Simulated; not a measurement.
**V_O-V_Sn in SnO2 (P4_2/mnm), charge 0**

One charge state (0) of a complex in SnO2 (P4_2/mnm), run in a cell of 72 host atoms with 1 O and 1 Sn taken out.

Program: an electronic-structure code. Level of theory: plane-wave PAW DFT, r2SCAN; relaxation and single points of a defect supercell. Results are calculated unless marked as measured.

**1. Starting point**

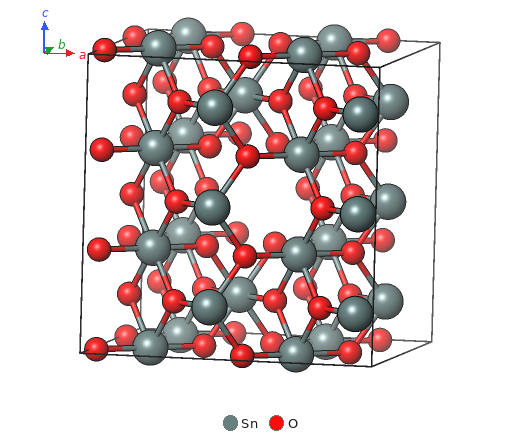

The cell as given, slightly off an axis (tin teal, oxygen red). Some periodic images of atoms are drawn too.

The cell holds 70 atoms: 23 Sn and 47 O. Its edges and angles: a = 9.516 Å, b = 9.516 Å, c = 9.602 Å, α = 90.0°, β = 90.0°, γ = 90.0°. It derives from SnO2 (space group P4_2/mnm). Nearest the centre at fractional (0.326, 0.674, 0.500): O28 at 2.31 Å, O27 at 2.31 Å, O34 at 2.31 Å, O33 at 2.31 Å, Sn60 at 2.83 Å, Sn66 at 2.83 Å, O26 at 3.09 Å, O22 at 3.36 Å.

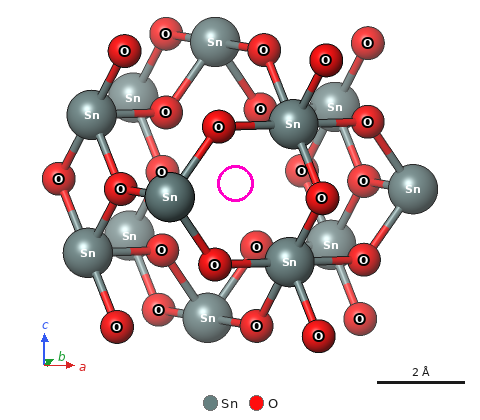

The atoms within 5 Å of the centre. A ring marks the centre wherever it is empty.

Structure file:

```xyz
70
Lattice="9.5155 0.0000 0.0000 0.0000 9.5155 0.0000 0.0000 0.0000 9.6020" Properties=species:S:1:pos:R:3 pbc="T T T"
Sn    2.3789    2.3789    1.6003
Sn    0.0000    0.0000    0.0000
O     0.9233    3.8345    1.6003
O     3.8345    0.9233    1.6003
O     1.4556    1.4556    0.0000
O     3.3022    3.3022    0.0000
Sn    2.3789    2.3789    4.8010
Sn    0.0000    0.0000    3.2007
O     0.9233    3.8345    4.8010
O     3.8345    0.9233    4.8010
O     1.4556    1.4556    3.2007
O     3.3022    3.3022    3.2007
Sn    2.3789    2.3789    8.0017
Sn    0.0000    0.0000    6.4014
O     0.9233    3.8345    8.0017
O     3.8345    0.9233    8.0017
O     1.4556    1.4556    6.4014
O     3.3022    3.3022    6.4014
Sn    2.3789    7.1366    1.6003
Sn    0.0000    4.7578    0.0000
O     0.9233    8.5922    1.6003
O     3.8345    5.6810    1.6003
O     1.4556    6.2134    0.0000
O     3.3022    8.0599    0.0000
Sn    0.0000    4.7578    3.2007
O     0.9233    8.5922    4.8010
O     1.4556    6.2134    3.2007
O     3.3022    8.0599    3.2007
Sn    2.3789    7.1366    8.0017
Sn    0.0000    4.7578    6.4014
O     0.9233    8.5922    8.0017
O     3.8345    5.6810    8.0017
O     1.4556    6.2134    6.4014
O     3.3022    8.0599    6.4014
Sn    7.1366    2.3789    1.6003
Sn    4.7578    0.0000    0.0000
O     5.6810    3.8345    1.6003
O     8.5922    0.9233    1.6003
O     6.2134    1.4556    0.0000
O     8.0599    3.3022    0.0000
Sn    7.1366    2.3789    4.8010
Sn    4.7578    0.0000    3.2007
O     5.6810    3.8345    4.8010
O     8.5922    0.9233    4.8010
O     6.2134    1.4556    3.2007
O     8.0599    3.3022    3.2007
Sn    7.1366    2.3789    8.0017
Sn    4.7578    0.0000    6.4014
O     5.6810    3.8345    8.0017
O     8.5922    0.9233    8.0017
O     6.2134    1.4556    6.4014
O     8.0599    3.3022    6.4014
Sn    7.1366    7.1366    1.6003
Sn    4.7578    4.7578    0.0000
O     5.6810    8.5922    1.6003
O     8.5922    5.6810    1.6003
O     6.2134    6.2134    0.0000
O     8.0599    8.0599    0.0000
Sn    7.1366    7.1366    4.8010
Sn    4.7578    4.7578    3.2007
O     5.6810    8.5922    4.8010
O     8.5922    5.6810    4.8010
O     6.2134    6.2134    3.2007
O     8.0599    8.0599    3.2007
Sn    7.1366    7.1366    8.0017
Sn    4.7578    4.7578    6.4014
O     5.6810    8.5922    8.0017
O     8.5922    5.6810    8.0017
O     6.2134    6.2134    6.4014
O     8.0599    8.0599    6.4014
```

Known beforehand: the electronic dielectric constant, (4.60, 4.60, 4.91), and the static one, (13.48, 13.48, 10.42), from a response run on this crystal (DFPT, PBEsol) at that run's own cell.

The cell's shortest repeat is 9.5 Å.

**2. Relaxing the atoms, r2SCAN**

Random displacements of about 0.05 Å break the site symmetry at the start, so that the relaxation can reach a distorted minimum if there is one. Forces are taken at one point at (¼, ¼, ¼).

Contents of q0.relax/input.yaml:

```yaml
crystal:
  lattice:
    - [4.75775154, 0.0, 0.0]
    - [0.0, 4.75775154, 0.0]
    - [0.0, 0.0, 3.20068146]
  atoms:
    - { symbol: Sn, position: [0.5, 0.5, 0.5] }
    - { symbol: Sn, position: [0.0, 0.0, 0.0] }
    - { symbol: O, position: [0.19405723, 0.80594277, 0.5] }
    - { symbol: O, position: [0.80594277, 0.19405723, 0.5] }
    - { symbol: O, position: [0.30594277, 0.30594277, 0.0] }
    - { symbol: O, position: [0.69405723, 0.69405723, 0.0] }
  supercell: [2, 2, 3]
  defects: [{ vacancy: 27 }, { vacancy: 24 }]
basis:
  ecutwfc: 500
  xc_grid: 2
hamiltonian:
  xc: r2scan
  pseudopotentials: { kind: paw, paw: { folder: soft_1 } }
kpoints:
  mp_grid: { grid: [1, 1, 1], shift: [0.25, 0.25, 0.25] }
scf:
  occupations: { method: fixed }
  max_iter: 100
output:
  forces: true
  charged_corrections:
    epsilon: [4.6, 4.6, 4.91]
    static_epsilon: [13.48, 13.48, 10.42]
    defect_position: [0.326486, 0.673514, 0.5]
relax:
  f_tol: 0.02
  max_steps: 80
  random_displacement: { amplitude: 0.05, seed: 4223 }
checkpoint:
  write: "../q0.relax.run"
  compress: false
  write_wavefunctions: true
  write_every: 100000
```

Command:

```console
> dft run input.yaml --threads 4 --pin off --max-ram 15073MiB --backend cpu --events-out ev --progress --plain --runs-dir out
```

Numbers of over 12 decimals in the logs are rounded to 6 here.

Log:

```text
[... repeated set-up lines and file paths are left out, and long positions are rounded to six places ...]
Engine: dft, aarch64-unknown-linux-gnu
Pseudopotentials: kind: paw
Pseudopotential: Sn, paw, valence charge 14, recommended cutoff 500 eV (meta_gga), soft_1/Sn.paw
Pseudopotential: O, paw, valence charge 6, recommended cutoff 500 eV (meta_gga), soft_1/O.paw
Functional definition: r2SCAN
  parameter k0 = 0.174
  parameter k1 = 0.065
  parameter a1 = 4.9479
  exchange = r2scan_x(k0 = k0, k1 = k1, a1 = a1)
  correlation = r2scan_c
Crystal: 70 atoms, lattice volume = 869.415 Å³
Basis set: ecut = 500 eV, 22119 PW (Γ), exchange–correlation on 144×144×144 points (8 copies of the dense FFT grid, shifted against one another)
Bands: 372, of which v1, the nominal top of the filled ones, is band 302 counted from 1 (301 counted from 0)
Symmetry: 1 space group operations
k-points: 1
Non-local potential: Sn, projectors of the file, l = 0: 2, l = 1: 2, l = 2: 2, l = 3: 1
Non-local potential: O, projectors of the file, l = 0: 2, l = 1: 2, l = 2: 1
PAW form: soft (Blöchl's): semilocal exchange-correlation on the pseudo side does not see the compensation charge
PAW frozen core: Sn, regenerated for the run's functional (the file was generated under x = pbe(κ = 0.804, μ = 0.219515), c = pbe(β = 0.066725))
PAW frozen core: O, regenerated for the run's functional (the file was generated under x = pbe(κ = 0.804, μ = 0.219515), c = pbe(β = 0.066725))
PAW one-centre angular grid: Sn, 590 points (default); XC on 160 Gauss nodes
PAW one-centre angular grid: O, 302 points (default); XC on 160 Gauss nodes
Initial density: superposition of atomic densities (chi_scale 0.1, normalization cell, long waves kept (reshape's long-wave potential 0.35 eV rms))
Initial wavefunctions: pseudopotential atomic-orbital guess
Functional: x = r2scan, c = r2scan; τ floored in thin density (d = 2e-4 eV/Å³)
SCF iter   1: F=—  HF=-165613.182485 eV  |F-HF|=—  |Δ(HF+E_count)|=         —  Δρ=8.54e-2  dr2=5.55e1  dr2_τ=5.98e0  ethr=3.10e-3  ⟨swp⟩=4.0  Hψ=1189  notcnv=0  defer=68
preconditioner: auto → Resta (q_TF=auto, 2.568 Å⁻¹)  ε∞=3.2  [insulator: Δε(μ)=0.327 eV  Ē_g=20.749 eV  n_scr=250 (ndim 8)  ℏωp=31.0 eV  f_vac=0.011  ε∞_Penn≈3.2]
SCF iter   2: F=—  HF=-165610.850822 eV  |F-HF|=—  |Δ(HF+E_count)|=    2.33e0  Δρ=6.19e-2  dr2=3.19e1  dr2_τ=2.45e0  ethr=3.10e-3  ⟨swp⟩=3.0  Hψ=596  notcnv=0  defer=68
SCF iter   3: F=—  HF=-165613.674283 eV  |F-HF|=—  |Δ(HF+E_count)|=    2.82e0  Δρ=6.29e-2  dr2=4.79e1  dr2_τ=2.88e0  ethr=3.10e-3  ⟨swp⟩=3.0  Hψ=677  notcnv=0  defer=68
SCF iter   4: F=—  HF=-165611.880740 eV  |F-HF|=—  |Δ(HF+E_count)|=    1.79e0  Δρ=5.09e-2  dr2=2.64e1  dr2_τ=1.81e0  ethr=3.10e-3  ⟨swp⟩=2.0  Hψ=576  notcnv=0  defer=68
SCF iter   5: F=—  HF=-165609.948004 eV  |F-HF|=—  |Δ(HF+E_count)|=    1.93e0  Δρ=2.83e-2  dr2=8.84e0  dr2_τ=3.05e-1  ethr=3.10e-3  ⟨swp⟩=3.0  Hψ=547  notcnv=0  defer=68
SCF iter   6: F=—  HF=-165610.007702 eV  |F-HF|=—  |Δ(HF+E_count)|=   5.97e-2  Δρ=3.22e-2  dr2=1.03e1  dr2_τ=6.01e-1  ethr=1.46e-3  ⟨swp⟩=3.0  Hψ=452  notcnv=0  defer=68
SCF iter   7: F=—  HF=-165609.759241 eV  |F-HF|=—  |Δ(HF+E_count)|=   2.48e-1  Δρ=3.36e-2  dr2=1.42e1  dr2_τ=4.93e-1  ethr=1.46e-3  ⟨swp⟩=2.0  Hψ=409  notcnv=0  defer=68
SCF iter   8: F=—  HF=-165609.680484 eV  |F-HF|=—  |Δ(HF+E_count)|=   7.88e-2  Δρ=2.61e-2  dr2=7.57e0  dr2_τ=3.59e-1  ethr=1.46e-3  ⟨swp⟩=2.0  Hψ=320  notcnv=0  defer=68
SCF iter   9: F=—  HF=-165609.430308 eV  |F-HF|=—  |Δ(HF+E_count)|=   2.50e-1  Δρ=1.51e-2  dr2=2.78e0  dr2_τ=1.08e-1  ethr=1.25e-3  ⟨swp⟩=2.0  Hψ=404  notcnv=0  defer=66
SCF iter  10: F=—  HF=-165609.856174 eV  |F-HF|=—  |Δ(HF+E_count)|=   4.26e-1  Δρ=2.81e-2  dr2=8.71e0  dr2_τ=4.16e-1  ethr=4.60e-4  ⟨swp⟩=2.0  Hψ=453  notcnv=0  defer=68  recentre
SCF iter  11: F=—  HF=-165609.398516 eV  |F-HF|=—  |Δ(HF+E_count)|=   4.58e-1  Δρ=1.37e-2  dr2=2.31e0  dr2_τ=8.62e-2  ethr=4.60e-4  ⟨swp⟩=2.0  Hψ=411  notcnv=0  defer=68
SCF iter  12: F=—  HF=-165609.451642 eV  |F-HF|=—  |Δ(HF+E_count)|=   5.31e-2  Δρ=1.23e-2  dr2=1.74e0  dr2_τ=9.90e-2  ethr=3.82e-4  ⟨swp⟩=2.0  Hψ=319  notcnv=0  defer=68
SCF iter  13: F=—  HF=-165609.399638 eV  |F-HF|=—  |Δ(HF+E_count)|=   5.20e-2  Δρ=9.48e-3  dr2=1.07e0  dr2_τ=1.13e-2  ethr=2.88e-4  ⟨swp⟩=2.0  Hψ=307  notcnv=0  defer=66
SCF iter  14: F=—  HF=-165609.364501 eV  |F-HF|=—  |Δ(HF+E_count)|=   3.51e-2  Δρ=5.27e-3  dr2=3.08e-1  dr2_τ=5.47e-3  ethr=1.77e-4  ⟨swp⟩=2.0  Hψ=404  notcnv=0  defer=66
SCF iter  15: F=—  HF=-165609.357647 eV  |F-HF|=—  |Δ(HF+E_count)|=   6.85e-3  Δρ=4.46e-3  dr2=2.35e-1  dr2_τ=7.55e-3  ethr=5.09e-5  ⟨swp⟩=2.0  Hψ=317  notcnv=0  defer=68
SCF iter  16: F=—  HF=-165609.352414 eV  |F-HF|=—  |Δ(HF+E_count)|=   5.23e-3  Δρ=2.16e-3  dr2=4.65e-2  dr2_τ=2.33e-3  ethr=3.89e-5  ⟨swp⟩=2.0  Hψ=318  notcnv=0  defer=66
SCF iter  17: F=—  HF=-165609.352109 eV  |F-HF|=—  |Δ(HF+E_count)|=   3.05e-4  Δρ=2.38e-3  dr2=7.42e-2  dr2_τ=2.90e-3  ethr=7.70e-6  ⟨swp⟩=2.0  Hψ=319  notcnv=0  defer=68
SCF iter  18: F=—  HF=-165609.350661 eV  |F-HF|=—  |Δ(HF+E_count)|=   1.45e-3  Δρ=9.05e-4  dr2=9.52e-3  dr2_τ=4.83e-4  ethr=7.70e-6  ⟨swp⟩=2.0  Hψ=307  notcnv=0  defer=66
SCF iter  19: F=—  HF=-165609.351556 eV  |F-HF|=—  |Δ(HF+E_count)|=   8.95e-4  Δρ=3.29e-4  dr2=9.45e-4  dr2_τ=6.67e-5  ethr=1.58e-6  ⟨swp⟩=1.0  Hψ=306  notcnv=0  defer=66
SCF iter  20: F=—  HF=-165609.351536 eV  |F-HF|=—  |Δ(HF+E_count)|=   1.98e-5  Δρ=2.74e-4  dr2=9.01e-4  dr2_τ=4.09e-5  ethr=1.57e-7  ⟨swp⟩=2.0  Hψ=317  notcnv=0  defer=66
SCF iter  21: F=—  HF=-165609.351523 eV  |F-HF|=—  |Δ(HF+E_count)|=   1.31e-5  Δρ=1.30e-4  dr2=2.00e-4  dr2_τ=1.58e-5  ethr=1.49e-7  ⟨swp⟩=2.0  Hψ=307  notcnv=0  defer=66
SCF iter  22: F=—  HF=-165609.351521 eV  |F-HF|=—  |Δ(HF+E_count)|=   1.77e-6  Δρ=6.59e-5  dr2=2.37e-5  dr2_τ=1.59e-6  ethr=3.32e-8  ⟨swp⟩=1.0  Hψ=306  notcnv=0  defer=66
SCF iter  23: F=—  HF=-165609.351527 eV  |F-HF|=—  |Δ(HF+E_count)|=   5.08e-6  Δρ=8.63e-5  dr2=8.89e-5  dr2_τ=3.54e-6  ethr=3.92e-9  ⟨swp⟩=2.0  Hψ=448  notcnv=0  defer=66  recentre
SCF iter  24: F=-165609.351522 eV  HF=-165609.351526 eV  |F-HF|=3.83e-6  |Δ(HF+E_count)|=   7.01e-7  Δρ=2.54e-5  dr2=6.97e-6  dr2_τ=2.80e-7  ethr=1.66e-9  ⟨swp⟩=2.0  Hψ=995  notcnv=0
SCF 1 converged in 24 iterations: F = -165609.351522 eV  dr2 = 6.97e-6
  greatest PAW one-centre occupation: 0.995 electrons in one spin orbital (limit 2), on the Sn atom at site 6 (counted from 0), in its partial waves of l = 2
[...]
relax step   6: F+E_penalty+E_count = -165612.57127307 eV  Δ(F+E_penalty+E_count) = -2.006e-3 eV  max|allowed force component| = 3.989e-2 eV/Å  Δτ_max = 0.0429 Å  (18 SCF iters, dr2 threshold 7.13e-7 eV, accepted)
relax step   7: F+E_penalty+E_count = -165612.57143434 eV  Δ(F+E_penalty+E_count) = -1.613e-4 eV  max|allowed force component| = 3.347e-2 eV/Å  Δτ_max = 0.0192 Å  (17 SCF iters, accepted)
SCF iter   1: F=—  HF=-165612.567916 eV  |F-HF|=—  |Δ(HF+E_count)|=         —  Δρ=9.54e-4  dr2=5.97e-3  dr2_τ=2.95e-2  ethr=5.42e-6  ⟨swp⟩=5.0  Hψ=699  notcnv=0  defer=68
SCF iter   2: F=—  HF=-165612.576666 eV  |F-HF|=—  |Δ(HF+E_count)|=   8.75e-3  Δρ=4.21e-3  dr2=2.09e-1  dr2_τ=8.25e-3  ethr=9.88e-7  ⟨swp⟩=2.0  Hψ=569  notcnv=0  defer=68  recentre
SCF iter   3: F=—  HF=-165612.571170 eV  |F-HF|=—  |Δ(HF+E_count)|=   5.50e-3  Δρ=1.44e-3  dr2=2.46e-2  dr2_τ=9.77e-4  ethr=9.88e-7  ⟨swp⟩=2.0  Hψ=472  notcnv=0  defer=68
SCF iter   4: F=—  HF=-165612.571182 eV  |F-HF|=—  |Δ(HF+E_count)|=   1.13e-5  Δρ=1.96e-3  dr2=4.48e-2  dr2_τ=1.70e-3  ethr=9.88e-7  ⟨swp⟩=2.0  Hψ=315  notcnv=0  defer=65
SCF iter   5: F=—  HF=-165612.570848 eV  |F-HF|=—  |Δ(HF+E_count)|=   3.34e-4  Δρ=1.04e-3  dr2=1.25e-2  dr2_τ=9.49e-4  ethr=9.88e-7  ⟨swp⟩=1.0  Hψ=307  notcnv=0  defer=65
SCF iter   6: F=—  HF=-165612.570650 eV  |F-HF|=—  |Δ(HF+E_count)|=   1.98e-4  Δρ=2.86e-4  dr2=6.81e-4  dr2_τ=9.38e-5  ethr=9.88e-7  ⟨swp⟩=1.0  Hψ=307  notcnv=0  defer=65
SCF iter   7: F=—  HF=-165612.570695 eV  |F-HF|=—  |Δ(HF+E_count)|=   4.44e-5  Δρ=1.68e-4  dr2=2.39e-4  dr2_τ=9.21e-6  ethr=1.13e-7  ⟨swp⟩=1.0  Hψ=307  notcnv=0  defer=65
SCF iter   8: F=—  HF=-165612.570687 eV  |F-HF|=—  |Δ(HF+E_count)|=   7.50e-6  Δρ=1.16e-4  dr2=1.26e-4  dr2_τ=6.97e-6  ethr=3.95e-8  ⟨swp⟩=2.0  Hψ=312  notcnv=0  defer=65
SCF iter   9: F=—  HF=-165612.570700 eV  |F-HF|=—  |Δ(HF+E_count)|=   1.30e-5  Δρ=6.98e-5  dr2=4.24e-5  dr2_τ=1.72e-6  ethr=2.08e-8  ⟨swp⟩=1.0  Hψ=307  notcnv=0  defer=65
SCF iter  10: F=—  HF=-165612.571773 eV  |F-HF|=—  |Δ(HF+E_count)|=   1.07e-3  Δρ=3.22e-5  dr2=6.79e-6  dr2_τ=3.75e-7  ethr=7.02e-9  ⟨swp⟩=1.0  Hψ=307  notcnv=0  defer=65
SCF iter  11: F=—  HF=-165612.571773 eV  |F-HF|=—  |Δ(HF+E_count)|=   3.73e-7  Δρ=3.17e-5  dr2=9.35e-6  dr2_τ=3.04e-7  ethr=1.12e-9  ⟨swp⟩=2.0  Hψ=314  notcnv=0  defer=65
SCF iter  12: F=—  HF=-165612.571774 eV  |F-HF|=—  |Δ(HF+E_count)|=   1.66e-7  Δρ=2.52e-5  dr2=6.71e-6  dr2_τ=2.44e-7  ethr=1.12e-9  ⟨swp⟩=1.0  Hψ=307  notcnv=0  defer=65
SCF iter  13: F=—  HF=-165612.571774 eV  |F-HF|=—  |Δ(HF+E_count)|=   1.25e-8  Δρ=6.90e-6  dr2=3.27e-7  dr2_τ=2.49e-8  ethr=1.11e-9  ⟨swp⟩=1.0  Hψ=307  notcnv=0  defer=65
SCF iter  14: F=—  HF=-165612.571774 eV  |F-HF|=—  |Δ(HF+E_count)|=   8.31e-8  Δρ=1.51e-5  dr2=2.46e-6  dr2_τ=8.28e-8  ethr=5.42e-11  ⟨swp⟩=2.0  Hψ=316  notcnv=0  defer=65
SCF iter  15: F=—  HF=-165612.571774 eV  |F-HF|=—  |Δ(HF+E_count)|=   2.21e-9  Δρ=4.09e-6  dr2=2.02e-7  dr2_τ=1.19e-8  ethr=5.42e-11  ⟨swp⟩=2.0  Hψ=308  notcnv=0  defer=65
SCF iter  16: F=-165612.571774 eV  HF=-165612.571774 eV  |F-HF|=3.08e-8  |Δ(HF+E_count)|=   1.25e-8  Δρ=2.23e-6  dr2=4.51e-8  dr2_τ=2.96e-9  ethr=1.66e-11  ⟨swp⟩=3.0  Hψ=823  notcnv=0
SCF 8 converged in 16 iterations: F = -165612.571774 eV  dr2 = 4.51e-8
relax step   8: F+E_penalty+E_count = -165612.57177365 eV  Δ(F+E_penalty+E_count) = -3.393e-4 eV  max|allowed force component| = 1.506e-2 eV/Å  Δτ_max = 0.0180 Å  (16 SCF iters, accepted)
NSCF: frozen V_eff on 1 k-points
the band table was solved once a step of the walk had ended and its energy, with any forces and stress, was formed, with the checks that follow a solve (1621 applications of the Hamiltonian). They found nothing against the state; [...]
iter 1 solved again at ethr=7.68e-12 eV; its pass at ethr=3.10e-3 eV (dr2=4.64e-8 eV) is discarded
SCF iter   1: F=—  HF=-165612.571774 eV  |F-HF|=—  |Δ(HF+E_count)|=         —  Δρ=2.23e-6  dr2=4.52e-8  dr2_τ=2.97e-9  ethr=7.68e-12  ⟨swp⟩=1.0  Hψ=1033  notcnv=0
SCF iter   2: F=—  HF=-165612.571774 eV  |F-HF|=—  |Δ(HF+E_count)|=   6.44e-8  Δρ=1.82e-5  dr2=3.96e-6  dr2_τ=1.36e-7  ethr=7.48e-12  ⟨swp⟩=4.0  Hψ=982  notcnv=0  recentre
SCF iter   3: F=—  HF=-165612.571774 eV  |F-HF|=—  |Δ(HF+E_count)|=   4.87e-8  Δρ=1.09e-5  dr2=1.45e-6  dr2_τ=4.88e-8  ethr=7.48e-12  ⟨swp⟩=2.0  Hψ=470  notcnv=0
SCF iter   4: F=-165612.571774 eV  HF=-165612.571774 eV  |F-HF|=3.76e-8  |Δ(HF+E_count)|=   1.49e-8  Δρ=2.11e-6  dr2=4.83e-8  dr2_τ=2.36e-9  ethr=7.48e-12  ⟨swp⟩=2.0  Hψ=825  notcnv=0
SCF 9 converged in 4 iterations: F = -165612.571774 eV  dr2 = 4.83e-8
NSCF: frozen V_eff on 1 k-points
the band table was solved once a step of the walk had ended and its energy, with any forces and stress, was formed, with the checks that follow a solve (1182 applications of the Hamiltonian). They found nothing against the state; [...]
SCF converged after 4 iterations
Free energy (F): -165612.571774 eV
Harris-Foulkes:  -165612.571774 eV  (|F-HF|=3.76e-8)
Internal energy: -165612.571774 eV  (E = F + TS)
E sigma→0 (E₀):  -165612.571774 eV
Fermi energy:    8.325438 eV
--- Per-component energies (eV) ---
  E_band       = -2198.344791
  E_kinetic    = 11899.794586
  E_local      = -39886.483331  (includes V_loc(G=0)·N_el)
  E_nonlocal   = 5778.761414
  E_hartree    = 18129.614233
  E_xc         = -5962.593268
  E_vxc        = -6717.643234  (∫ρ·V_xc dr)
  E_paw        = -108951.393667  (= ΣΔE_a)
  E_vpaw       = -9955.399537  (= ΣTr[D̂ρ^β])
  E_aug_tail   = 0.014715  (compensation charges beyond the density's cutoff)
  E_vtau       = 423.381956  (kinetic-family band-sum trace: ∫τ·v_τ [+ j·A + Jᵃ·Aᵃ] dr)
  E_ewald      = -46635.697611
  E_core_change = 15.411155  (= ΣΔE_core)
  E_smearing   = -0.000000  (= −TS)
  E_closure    = 0.000000  (closes the sum)
  Σ components = -165612.571774   (vs F -165612.571774, Δ=0.00e0)
--- Forces (eV/Å), atoms counted from 1 ---
  atom   1  Sn     0.00230176     0.00267996    -0.00923632
  atom   2  Sn     0.00755892     0.00221867    -0.00301156
  [... 19 atoms left out ...]
  atom  22  O     -0.00273120    -0.00300167     0.00269978
  [... 3 atoms left out ...]
  atom  26  O      0.00678285     0.00045191     0.00338759
  atom  27  O     -0.00032745     0.00221034     0.00387494
  atom  28  O      0.00236125     0.00113024    -0.00032057
  atom  29  Sn     0.00258796     0.00400711     0.01521282
  [... 2 atoms left out ...]
  atom  32  O     -0.00003888     0.00430094    -0.00633881
  atom  33  O      0.00513346    -0.01227449     0.00483525
  atom  34  O     -0.01420299    -0.00096653    -0.00955068
  [... 25 atoms left out ...]
  atom  60  Sn     0.00294296     0.00475943    -0.00387746
  [... 5 atoms left out ...]
  atom  66  Sn    -0.00383843    -0.00006585    -0.00191761
  [... 4 atoms left out ...]
  max |Σ_I F_I| component: 5.08e-4 eV/Å
--- Band table (eV) ---
  k-point 0: bands = ["-13.8021", "-13.6457", "-13.5987", "-13.4535", [... 364 left out ...] "20.1346", "20.2026", "20.2503", "20.2687"]
--- Relaxed structure (8 steps of the walk, 8 accepted, 0 SCFs on fresh bases) ---
  F+E_penalty+E_count = -165612.57177365 eV   max|allowed force component| = 1.506e-2 eV/Å
  atoms:
    - { symbol: Sn, position: [0.248083, 0.251595, 0.165946] }
    - { symbol: Sn, position: [0.001601, -0.001424, -0.000133] }
    [... 19 atoms left out ...]
    - { symbol: O, position: [0.406107, 0.593917, 0.166949] }
    [... 3 atoms left out ...]
    - { symbol: O, position: [0.099909, 0.900128, 0.499829] }
    - { symbol: O, position: [0.153246, 0.644587, 0.323338] }
    - { symbol: O, position: [0.358252, 0.845142, 0.322824] }
    - { symbol: Sn, position: [0.250710, 0.749593, 0.827956] }
    [... 2 atoms left out ...]
    - { symbol: O, position: [0.406245, 0.594026, 0.832793] }
    - { symbol: O, position: [0.154743, 0.642379, 0.676815] }
    - { symbol: O, position: [0.355873, 0.846850, 0.676548] }
    [... 25 atoms left out ...]
    - { symbol: Sn, position: [0.509405, 0.490715, 0.319744] }
    [... 5 atoms left out ...]
    - { symbol: Sn, position: [0.509483, 0.490790, 0.679988] }
    [... 4 atoms left out ...]
```

Run time: 5.3 min. Hardware: 4 threads of Arm Neoverse V2, shared host; peak memory 2.6 GiB.

(Continued in part 2 of 2.)

[Logs are printed without paths, hosts, clocks, repeated set-up lines and the standing remarks that a program may print on its own settings, such as how far it seeks lower states.]

[Hosts, paths, dates, database ids (printed as entryN), source tags and the programs' standing remarks are cut or masked in the printed files.]

[A defect's name tells the site on which it was built; relaxed atoms can leave that site.]

[For some hosts the program warned that the k-mesh of the response run may be too coarse for force constants and the static dielectric constant; such warnings are not shown here.]
